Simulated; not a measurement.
**GaN (F-43m): O_i (void), q = −2**

One charge state (−2) of a interstitial in GaN (F-43m), run in a cell of 54 host atoms with 1 O put in.

Program: an electronic-structure code. Level of theory: plane-wave PAW DFT, r2SCAN; relaxation and single points of a defect supercell at fixed charge in a uniform background. Results are calculated unless marked as measured.

## Step 1: Starting point

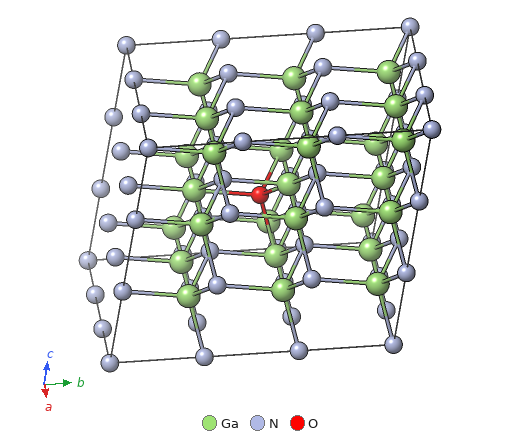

The starting structure, seen slightly off an axis (gallium green, nitrogen light blue, oxygen red). Bonds to atoms that aren't drawn are left out. Some periodic images of atoms are drawn too.

The cell holds 55 atoms: 27 Ga, 27 N and 1 O. Cell: a = 9.542 Å, b = 9.542 Å, c = 9.542 Å, α = 60.0°, β = 60.0°, γ = 60.0°. It derives from GaN (space group F-43m). Nearest the centre at fractional (0.250, 0.250, 0.917): O55 at 0.00 Å, Ga25 at 1.95 Å, Ga7 at 1.95 Å, Ga19 at 1.95 Å, Ga29 at 1.95 Å, N20 at 2.25 Å, N8 at 2.25 Å, N2 at 2.25 Å. The cell carries charge −2.

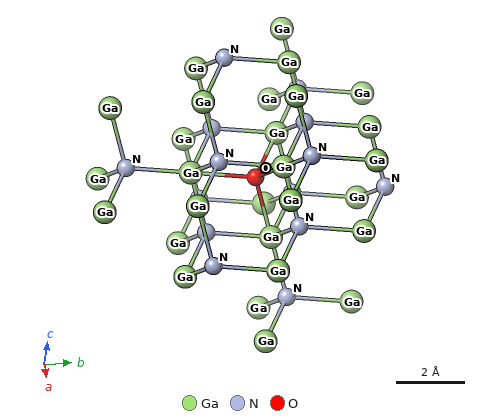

The atoms within 5 Å of the centre.

Coordinates:

```xyz
55
Lattice="0.0000 6.7473 6.7473 6.7473 0.0000 6.7473 6.7473 6.7473 0.0000" Properties=species:S:1:pos:R:3 pbc="T T T"
Ga    0.0000    0.0000    0.0000
N     1.1245    1.1245    1.1245
Ga    2.2491    2.2491    0.0000
N     3.3736    3.3736    1.1245
Ga    4.4982    4.4982    0.0000
N     5.6227    5.6227    1.1245
Ga    2.2491    0.0000    2.2491
N     3.3736    1.1245    3.3736
Ga    4.4982    2.2491    2.2491
N     5.6227    3.3736    3.3736
Ga    6.7473    4.4982    2.2491
N     7.8718    5.6227    3.3736
Ga    4.4982    0.0000    4.4982
N     5.6227    1.1245    5.6227
Ga    6.7473    2.2491    4.4982
N     7.8718    3.3736    5.6227
Ga    8.9964    4.4982    4.4982
N    10.1209    5.6227    5.6227
Ga    0.0000    2.2491    2.2491
N     1.1245    3.3736    3.3736
Ga    2.2491    4.4982    2.2491
N     3.3736    5.6227    3.3736
Ga    4.4982    6.7473    2.2491
N     5.6227    7.8718    3.3736
Ga    2.2491    2.2491    4.4982
N     3.3736    3.3736    5.6227
Ga    4.4982    4.4982    4.4982
N     5.6227    5.6227    5.6227
Ga    6.7473    6.7473    4.4982
N     7.8718    7.8718    5.6227
Ga    4.4982    2.2491    6.7473
N     5.6227    3.3736    7.8718
Ga    6.7473    4.4982    6.7473
N     7.8718    5.6227    7.8718
Ga    8.9964    6.7473    6.7473
N    10.1209    7.8718    7.8718
Ga    0.0000    4.4982    4.4982
N     1.1245    5.6227    5.6227
Ga    2.2491    6.7473    4.4982
N     3.3736    7.8718    5.6227
Ga    4.4982    8.9964    4.4982
N     5.6227   10.1209    5.6227
Ga    2.2491    4.4982    6.7473
N     3.3736    5.6227    7.8718
Ga    4.4982    6.7473    6.7473
N     5.6227    7.8718    7.8718
Ga    6.7473    8.9964    6.7473
N     7.8718   10.1209    7.8718
Ga    4.4982    4.4982    8.9964
N     5.6227    5.6227   10.1209
Ga    6.7473    6.7473    8.9964
N     7.8718    7.8718   10.1209
Ga    8.9964    8.9964    8.9964
N    10.1209   10.1209   10.1209
O     7.8718    7.8718    3.3736
```

The host's dielectric constants go in as inputs: 6.00 for the electrons alone, 10.56 with the ions, computed on the host (DFPT, PBEsol, on the r2SCAN cell), and a cell off the functional's own equilibrium shifts the ionic part.

The cell's shortest repeat is 9.5 Å.

## Step 2: Relaxing the atoms, r2SCAN

Random displacements of about 0.05 Å break the site symmetry at the start, so that the relaxation can reach a distorted minimum if there is one. Forces are taken on a 2×2×2 shifted mesh. The cell holds 2 electrons more than the neutral one, with a uniform background that keeps it neutral on the whole.

Contents of qm2.relax/input.yaml:

```yaml
crystal:
  lattice:
    - [0.0, 6.74729083, 6.74729083]
    - [6.74729083, 0.0, 6.74729083]
    - [6.74729083, 6.74729083, 0.0]
  atoms:
    - { symbol: Ga, position: [0.0, 0.0, 0.0] }
    - { symbol: "N", position: [0.08333333, 0.08333333, 0.08333333] }
    - { symbol: Ga, position: [0.0, 0.0, 0.33333333] }
    - { symbol: "N", position: [0.08333333, 0.08333333, 0.41666667] }
    - { symbol: Ga, position: [0.0, 0.0, 0.66666667] }
    - { symbol: "N", position: [0.08333333, 0.08333333, 0.75] }
    - { symbol: Ga, position: [0.0, 0.33333333, 0.0] }
    - { symbol: "N", position: [0.08333333, 0.41666667, 0.08333333] }
    - { symbol: Ga, position: [0.0, 0.33333333, 0.33333333] }
    - { symbol: "N", position: [0.08333333, 0.41666667, 0.41666667] }
    - { symbol: Ga, position: [0.0, 0.33333333, 0.66666667] }
    - { symbol: "N", position: [0.08333333, 0.41666667, 0.75] }
    - { symbol: Ga, position: [0.0, 0.66666667, 0.0] }
    - { symbol: "N", position: [0.08333333, 0.75, 0.08333333] }
    - { symbol: Ga, position: [0.0, 0.66666667, 0.33333333] }
    - { symbol: "N", position: [0.08333333, 0.75, 0.41666667] }
    - { symbol: Ga, position: [0.0, 0.66666667, 0.66666667] }
    - { symbol: "N", position: [0.08333333, 0.75, 0.75] }
    - { symbol: Ga, position: [0.33333333, 0.0, 0.0] }
    - { symbol: "N", position: [0.41666667, 0.08333333, 0.08333333] }
    - { symbol: Ga, position: [0.33333333, 0.0, 0.33333333] }
    - { symbol: "N", position: [0.41666667, 0.08333333, 0.41666667] }
    - { symbol: Ga, position: [0.33333333, 0.0, 0.66666667] }
    - { symbol: "N", position: [0.41666667, 0.08333333, 0.75] }
    - { symbol: Ga, position: [0.33333333, 0.33333333, 0.0] }
    - { symbol: "N", position: [0.41666667, 0.41666667, 0.08333333] }
    - { symbol: Ga, position: [0.33333333, 0.33333333, 0.33333333] }
    - { symbol: "N", position: [0.41666667, 0.41666667, 0.41666667] }
    - { symbol: Ga, position: [0.33333333, 0.33333333, 0.66666667] }
    - { symbol: "N", position: [0.41666667, 0.41666667, 0.75] }
    - { symbol: Ga, position: [0.33333333, 0.66666667, 0.0] }
    - { symbol: "N", position: [0.41666667, 0.75, 0.08333333] }
    - { symbol: Ga, position: [0.33333333, 0.66666667, 0.33333333] }
    - { symbol: "N", position: [0.41666667, 0.75, 0.41666667] }
    - { symbol: Ga, position: [0.33333333, 0.66666667, 0.66666667] }
    - { symbol: "N", position: [0.41666667, 0.75, 0.75] }
    - { symbol: Ga, position: [0.66666667, 0.0, 0.0] }
    - { symbol: "N", position: [0.75, 0.08333333, 0.08333333] }
    - { symbol: Ga, position: [0.66666667, 0.0, 0.33333333] }
    - { symbol: "N", position: [0.75, 0.08333333, 0.41666667] }
    - { symbol: Ga, position: [0.66666667, 0.0, 0.66666667] }
    - { symbol: "N", position: [0.75, 0.08333333, 0.75] }
    - { symbol: Ga, position: [0.66666667, 0.33333333, 0.0] }
    - { symbol: "N", position: [0.75, 0.41666667, 0.08333333] }
    - { symbol: Ga, position: [0.66666667, 0.33333333, 0.33333333] }
    - { symbol: "N", position: [0.75, 0.41666667, 0.41666667] }
    - { symbol: Ga, position: [0.66666667, 0.33333333, 0.66666667] }
    - { symbol: "N", position: [0.75, 0.41666667, 0.75] }
    - { symbol: Ga, position: [0.66666667, 0.66666667, 0.0] }
    - { symbol: "N", position: [0.75, 0.75, 0.08333333] }
    - { symbol: Ga, position: [0.66666667, 0.66666667, 0.33333333] }
    - { symbol: "N", position: [0.75, 0.75, 0.41666667] }
    - { symbol: Ga, position: [0.66666667, 0.66666667, 0.66666667] }
    - { symbol: "N", position: [0.75, 0.75, 0.75] }
    - { symbol: O, position: [0.25, 0.25, 0.916667] }
  host:
    repeats: [3, 3, 3]
    atoms:
      - { symbol: Ga, position: [0.0, 0.0, 0.0] }
      - { symbol: "N", position: [0.25, 0.25, 0.25] }
total_charge: -2
basis:
  ecutwfc: 500
  xc_grid: 2
hamiltonian:
  xc: r2scan
  pseudopotentials: { kind: paw, paw: { folder: soft_1 } }
kpoints:
  mp_grid: { grid: [2, 2, 2], shift: [0.5, 0.5, 0.5] }
scf:
  occupations: { method: fixed }
  max_iter: 100
output:
  forces: true
  charged_corrections:
    epsilon: 6.0
    static_epsilon: 10.56
    defect_position: [0.25, 0.25, 0.916667]
relax:
  f_tol: 0.02
  max_steps: 80
  random_displacement: { amplitude: 0.05, seed: 8834 }
checkpoint:
  write: "../qm2.relax.run"
  compress: false
  write_wavefunctions: true
  write_every: 100000
```

Run with:

```
dft run input.yaml --threads 4 --pin off --max-ram 7536MiB --backend cpu --events-out ev --progress --plain --runs-dir out
```

Numbers of over 12 decimals in the logs are rounded to 6 here.

The program printed:

```text
[... repeated set-up lines and file paths are left out, and long positions are rounded to six places ...]
Engine: dft, aarch64-unknown-linux-gnu
Pseudopotentials: kind: paw
Pseudopotential: Ga, paw, valence charge 13, recommended cutoff 500 eV (meta_gga), soft_1/Ga.paw
Pseudopotential: N, paw, valence charge 5, recommended cutoff 500 eV (meta_gga), soft_1/N.paw
Pseudopotential: O, paw, valence charge 6, recommended cutoff 500 eV (meta_gga), soft_1/O.paw
Functional definition: r2SCAN
  parameter k0 = 0.174
  parameter k1 = 0.065
  parameter a1 = 4.9479
  exchange = r2scan_x(k0 = k0, k1 = k1, a1 = a1)
  correlation = r2scan_c
Crystal: 55 atoms, lattice volume = 614.353 Å³
Basis set: ecut = 500 eV, 15593 PW (Γ), exchange–correlation on 144×144×144 points (8 copies of the dense FFT grid, shifted against one another)
Bands: 302, of which v1, the nominal top of the filled ones, is band 247 counted from 1 (246 counted from 0)
Symmetry: 1 space group operations
k-points: 4 of 8 (time reversal used)
Non-local potential: Ga, projectors of the file, l = 0: 2, l = 1: 2, l = 2: 3, l = 3: 1
Non-local potential: N, projectors of the file, l = 0: 2, l = 1: 2, l = 2: 1
Non-local potential: O, projectors of the file, l = 0: 2, l = 1: 2, l = 2: 1
PAW form: soft (Blöchl's): semilocal exchange-correlation on the pseudo side does not see the compensation charge
PAW frozen core: Ga, regenerated for the run's functional (the file was generated under x = pbe(κ = 0.804, μ = 0.219515), c = pbe(β = 0.066725))
PAW frozen core: N, regenerated for the run's functional (the file was generated under x = pbe(κ = 0.804, μ = 0.219515), c = pbe(β = 0.066725))
PAW frozen core: O, regenerated for the run's functional (the file was generated under x = pbe(κ = 0.804, μ = 0.219515), c = pbe(β = 0.066725))
PAW one-centre angular grid: Ga, 590 points (default); XC on 160 Gauss nodes
PAW one-centre angular grid: N, 302 points (default); XC on 160 Gauss nodes
PAW one-centre angular grid: O, 302 points (default); XC on 160 Gauss nodes
Initial density: superposition of atomic densities (chi_scale 0.1, normalization cell, long waves kept (reshape's long-wave potential 0.40 eV rms))
Initial wavefunctions: pseudopotential atomic-orbital guess
Functional: x = r2scan, c = r2scan; τ floored in thin density (d = 2e-4 eV/Å³)
SCF iter   1: F=—  HF=-113309.116020 eV  |F-HF|=—  |Δ(HF+E_count)|=         —  Δρ=1.07e-1  dr2=6.27e1  dr2_τ=8.09e0  ethr=3.10e-3  ⟨swp⟩=4.0  Hψ=3226  notcnv=0  defer=211
preconditioner: auto → Resta (q_TF=auto, 2.631 Å⁻¹)  ε∞=4.6  [insulator: Δε(μ)=0.137 eV  Ē_g=17.468 eV  n_scr=168 (ndim 8)  ℏωp=33.3 eV  f_vac=0.000  ε∞_Penn≈4.6]
SCF iter   2: F=—  HF=-113298.088523 eV  |F-HF|=—  |Δ(HF+E_count)|=    1.10e1  Δρ=4.95e-2  dr2=8.58e0  dr2_τ=1.01e0  ethr=3.10e-3  ⟨swp⟩=3.0  Hψ=2329  notcnv=0  defer=210
SCF iter   3: F=—  HF=-113299.609108 eV  |F-HF|=—  |Δ(HF+E_count)|=    1.52e0  Δρ=1.84e-2  dr2=1.51e0  dr2_τ=1.18e-1  ethr=1.74e-3  ⟨swp⟩=2.0  Hψ=2322  notcnv=0  defer=206
SCF iter   4: F=—  HF=-113299.653958 eV  |F-HF|=—  |Δ(HF+E_count)|=   4.48e-2  Δρ=6.87e-3  dr2=2.74e-1  dr2_τ=3.28e-2  ethr=3.05e-4  ⟨swp⟩=2.0  Hψ=2004  notcnv=0  defer=211
SCF iter   5: F=—  HF=-113299.609112 eV  |F-HF|=—  |Δ(HF+E_count)|=   4.48e-2  Δρ=2.35e-3  dr2=1.97e-2  dr2_τ=1.11e-3  ethr=5.55e-5  ⟨swp⟩=2.0  Hψ=2320  notcnv=0  defer=211
SCF iter   6: F=—  HF=-113299.623352 eV  |F-HF|=—  |Δ(HF+E_count)|=   1.42e-2  Δρ=6.60e-4  dr2=3.08e-3  dr2_τ=3.22e-4  ethr=3.98e-6  ⟨swp⟩=2.0  Hψ=2005  notcnv=0  defer=212
SCF iter   7: F=—  HF=-113299.622926 eV  |F-HF|=—  |Δ(HF+E_count)|=   4.26e-4  Δρ=1.98e-4  dr2=2.80e-4  dr2_τ=3.41e-5  ethr=6.24e-7  ⟨swp⟩=2.0  Hψ=2030  notcnv=0  defer=211
SCF iter   8: F=—  HF=-113299.622949 eV  |F-HF|=—  |Δ(HF+E_count)|=   2.35e-5  Δρ=4.62e-5  dr2=8.30e-6  dr2_τ=4.18e-7  ethr=2.02e-9  ⟨swp⟩=3.0  Hψ=4209  notcnv=0
SCF iter   9: F=-113299.622956 eV  HF=-113299.622963 eV  |F-HF|=7.02e-6  |Δ(HF+E_count)|=   1.35e-5  Δρ=3.11e-5  dr2=4.46e-6  dr2_τ=2.88e-7  ethr=1.68e-9  ⟨swp⟩=4.0  Hψ=4048  notcnv=0
SCF 1 converged in 9 iterations: F = -113299.622956 eV  dr2 = 4.46e-6
  greatest PAW one-centre occupation: 0.996 electrons in one spin orbital (limit 2), on the Ga atom at site 24 (counted from 0), in its partial waves of l = 2
relax step   1: F+E_penalty+E_count = -113299.62295555 eV  Δ(F+E_penalty+E_count) = +0.000e0 eV  max|allowed force component| = 5.609e0 eV/Å  Δτ_max = 0.0000 Å  (9 SCF iters, dr2 threshold 1.00e-5 eV, accepted)
[... the SCF cycles and remarks between the steps are left out from here to the last step ...]
relax step   2: F+E_penalty+E_count = -113303.11976235 eV  Δ(F+E_penalty+E_count) = -3.497e0 eV  max|allowed force component| = 2.348e0 eV/Å  Δτ_max = 0.1444 Å  (6 SCF iters, dr2 threshold 1.00e-4 eV, accepted)
relax step   3: F+E_penalty+E_count = -113303.82981487 eV  Δ(F+E_penalty+E_count) = -7.101e-1 eV  max|allowed force component| = 2.059e-1 eV/Å  Δτ_max = 0.0812 Å  (6 SCF iters, dr2 threshold 1.00e-4 eV, accepted)
relax step   4: F+E_penalty+E_count = -113303.83616351 eV  Δ(F+E_penalty+E_count) = -6.349e-3 eV  max|allowed force component| = 2.167e-2 eV/Å  Δτ_max = 0.0105 Å  (5 SCF iters, dr2 threshold 2.65e-6 eV, accepted)
SCF iter   1: F=—  HF=-113303.836302 eV  |F-HF|=—  |Δ(HF+E_count)|=         —  Δρ=1.52e-4  dr2=6.52e-5  dr2_τ=1.50e-4  ethr=1.13e-7  ⟨swp⟩=4.0  Hψ=2740  notcnv=0  defer=212
SCF iter   2: F=—  HF=-113303.836308 eV  |F-HF|=—  |Δ(HF+E_count)|=   5.61e-6  Δρ=7.88e-5  dr2=1.69e-5  dr2_τ=4.68e-7  ethr=1.32e-8  ⟨swp⟩=2.0  Hψ=2308  notcnv=0  defer=197
SCF iter   3: F=—  HF=-113303.836309 eV  |F-HF|=—  |Δ(HF+E_count)|=   7.24e-7  Δρ=1.69e-5  dr2=2.34e-6  dr2_τ=2.27e-7  ethr=3.42e-9  ⟨swp⟩=2.0  Hψ=1999  notcnv=0  defer=197
SCF iter   4: F=—  HF=-113303.836309 eV  |F-HF|=—  |Δ(HF+E_count)|=   1.28e-7  Δρ=7.46e-6  dr2=3.46e-7  dr2_τ=3.71e-8  ethr=4.74e-10  ⟨swp⟩=2.0  Hψ=1999  notcnv=0  defer=197
SCF iter   5: F=-113303.836309 eV  HF=-113303.836309 eV  |F-HF|=7.23e-9  |Δ(HF+E_count)|=   2.59e-9  Δρ=2.40e-6  dr2=4.03e-8  dr2_τ=1.58e-9  ethr=2.02e-11  ⟨swp⟩=4.0  Hψ=4087  notcnv=0
SCF 5 converged in 5 iterations: F = -113303.836309 eV  dr2 = 4.03e-8
relax step   5: F+E_penalty+E_count = -113303.83630857 eV  Δ(F+E_penalty+E_count) = -1.451e-4 eV  max|allowed force component| = 1.259e-3 eV/Å  Δτ_max = 0.0012 Å  (5 SCF iters, accepted)
NSCF: frozen V_eff on 4 k-points
the band table was solved once a step of the walk had ended and its energy, with any forces and stress, was formed, with the checks that follow a solve (4702 applications of the Hamiltonian). They found nothing against the state; [...]
iter 1 solved again at ethr=8.16e-12 eV; its pass at ethr=3.10e-3 eV (dr2=4.03e-8 eV) is discarded
SCF iter   1: F=—  HF=-113303.836309 eV  |F-HF|=—  |Δ(HF+E_count)|=         —  Δρ=2.40e-6  dr2=4.03e-8  dr2_τ=1.58e-9  ethr=8.16e-12  ⟨swp⟩=1.0  Hψ=3364  notcnv=0
SCF iter   2: F=-113303.836309 eV  HF=-113303.836309 eV  |F-HF|=1.12e-9  |Δ(HF+E_count)|=  9.90e-10  Δρ=1.39e-6  dr2=1.57e-8  dr2_τ=3.93e-10  ethr=8.15e-12  ⟨swp⟩=3.0  Hψ=3200  notcnv=0
SCF 6 converged in 2 iterations: F = -113303.836309 eV  dr2 = 1.57e-8
NSCF: frozen V_eff on 4 k-points
the band table was solved once a step of the walk had ended and its energy, with any forces and stress, was formed, with the checks that follow a solve (3575 applications of the Hamiltonian). They found nothing against the state; [...]
SCF converged after 2 iterations
Free energy (F): -113303.836309 eV
Harris-Foulkes:  -113303.836309 eV  (|F-HF|=1.12e-9)
Internal energy: -113303.836309 eV  (E = F + TS)
E sigma→0 (E₀):  -113303.836309 eV
Fermi energy:    10.145095 eV
--- Per-component energies (eV) ---
  E_band       = -321.666855
  E_kinetic    = 6715.031566
  E_local      = -38508.250716  (includes V_loc(G=0)·N_el)
  E_nonlocal   = -1369.911766
  E_hartree    = 24407.502488
  E_xc         = -3225.213646
  E_vxc        = -3920.048277  (∫ρ·V_xc dr)
  E_paw        = -57994.008744  (= ΣΔE_a)
  E_vpaw       = -12268.058008  (= ΣTr[D̂ρ^β])
  E_aug_tail   = 0.000920  (compensation charges beyond the density's cutoff)
  E_vtau       = 214.565659  (kinetic-family band-sum trace: ∫τ·v_τ [+ j·A + Jᵃ·Aᵃ] dr)
  E_ewald      = -43310.523455
  E_core_change = -18.462955  (= ΣΔE_core)
  E_smearing   = -0.000000  (= −TS)
  E_closure    = 0.000000  (closes the sum)
  E_deformation_potential = -36.495101  (in the stress; not in F)
  Σ components = -113303.836309   (vs F -113303.836309, Δ=0.00e0)
--- Forces (eV/Å), atoms counted from 1 ---
  atom   1  Ga    -0.00042547    -0.00006533    -0.00047796
  atom   2  N      0.00015697    -0.00014900    -0.00100200
  [... 4 atoms left out ...]
  atom   7  Ga     0.00055302    -0.00058347    -0.00049687
  atom   8  N      0.00068337     0.00001982     0.00014372
  [... 3 atoms left out ...]
  atom  12  N      0.00012729    -0.00087795    -0.00018010
  [... 6 atoms left out ...]
  atom  19  Ga    -0.00032556     0.00043066    -0.00030509
  atom  20  N      0.00023541     0.00128036     0.00017314
  [... 4 atoms left out ...]
  atom  25  Ga     0.00042675     0.00025848     0.00035892
  [... 3 atoms left out ...]
  atom  29  Ga    -0.00061076    -0.00049562     0.00064118
  atom  30  N     -0.00002415    -0.00006638     0.00090898
  [... 24 atoms left out ...]
  atom  55  O      0.00039530     0.00046015     0.00009911
  max |Σ_I F_I| component: 4.81e-3 eV/Å
--- Charged-cell corrections in eV (Makov–Payne, q = -2.000 e, ε = 10.560) ---
  F (periodic)     = -113303.836309  (uncorrected; the corrections below are reported, never added to it)
  E_corr1          = +0.926584  (monopole, q²α_M/2εL)
  F Makov-Payne    = -113302.909725  (F + E_corr1; no measured alignment; for a localised charge, not one spread in a band: unchecked)
  no potential alignment in this run, which stands beside a crystal: run the host's input off dft write-host-input, and read the two finished runs by dft place-levels (neither reads a slab, a wire or a sheet, whose cell leaves a vacuum)
--- Band table (eV) ---
  k-point 0: bands = ["-9.8916", "-7.1697", "-6.7202", "-6.5632", [... 294 left out ...] "19.2941", "20.0379", "20.1979", "20.1979"]
  k-point 1: bands = ["-9.8906", "-7.0219", "-6.8392", "-6.7128", [... 294 left out ...] "19.2200", "19.3776", "19.7688", "19.7801"]
  [... further k-points left out ...]
--- Relaxed structure (5 steps of the walk, 5 accepted, 0 SCFs on fresh bases) ---
  F+E_penalty+E_count = -113303.83630857 eV   max|allowed force component| = 1.259e-3 eV/Å
  atoms:
    - { symbol: Ga, position: [-0.002190, -0.000943, 0.001382] }
    - { symbol: N, position: [0.070381, 0.071616, 0.095574] }
    [... 4 atoms left out ...]
    - { symbol: Ga, position: [0.010174, 0.330442, -0.003732] }
    - { symbol: N, position: [0.070382, 0.429752, 0.095584] }
    [... 3 atoms left out ...]
    - { symbol: N, position: [0.070378, 0.429752, 0.737442] }
    [... 6 atoms left out ...]
    - { symbol: Ga, position: [0.329199, 0.011417, -0.003735] }
    - { symbol: N, position: [0.428512, 0.071621, 0.095576] }
    [... 4 atoms left out ...]
    - { symbol: Ga, position: [0.329192, 0.330431, -0.003740] }
    [... 3 atoms left out ...]
    - { symbol: Ga, position: [0.329198, 0.330444, 0.677242] }
    - { symbol: N, position: [0.428514, 0.429753, 0.737451] }
    [... 24 atoms left out ...]
    - { symbol: O, position: [0.249435, 0.250684, 0.916503] }
```

Run time: 8.6 min. Hardware: 4 threads of Arm Neoverse N1, shared host; peak memory 5.3 GiB; 34 min of CPU time.

(Continued in part 2 of 2.)

[Logs are printed without paths, hosts, clocks, repeated set-up lines and the standing remarks that a program may print on its own settings, such as how far it seeks lower states.]

[Hosts, paths, dates, database ids (printed as entryN), source tags and the programs' standing remarks are cut or masked in the printed files.]

[A defect's name tells the site on which it was built; relaxed atoms can leave that site.]

[For some hosts the program warned that the k-mesh of the response run may be too coarse for force constants and the static dielectric constant; such warnings are not shown here.]
